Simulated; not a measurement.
# Relaxation around an O vacancy in SiO₂

An O vacancy in SiO₂, a crystal with space group P3₁21: neutral, in a supercell of 35 atoms. The atoms were relaxed with PBEsol.

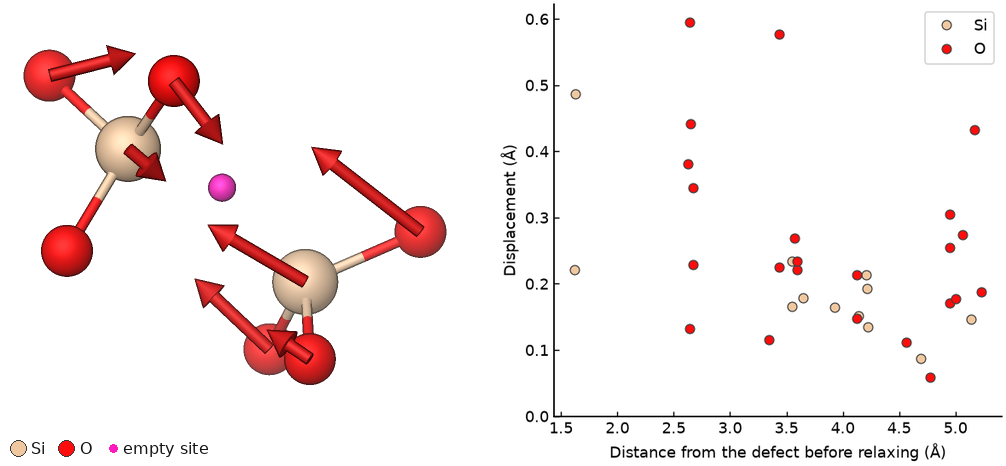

Left: the surroundings of the defect before relaxing, with arrows 3 times as long as the displacements. Right: how far each atom moves.

The nearest neighbours of the empty site are two Si. Their distance from it shrinks from 1.62 to 1.30 Å on average. They don't all do so alike: afterwards they lie between 1.17 and 1.43 Å away. The largest displacement is 0.59 Å; beyond 3.7 Å, half the shortest distance between a defect and its periodic image, no atom moves by more than 0.44 Å.

Cost of the run (relaxation of atoms, PBEsol, Si12O23, 35 atoms, k-mesh 1×1×1, cutoff 420 eV): 21 s of wall time on 4 threads of Arm Neoverse V2, shared host.
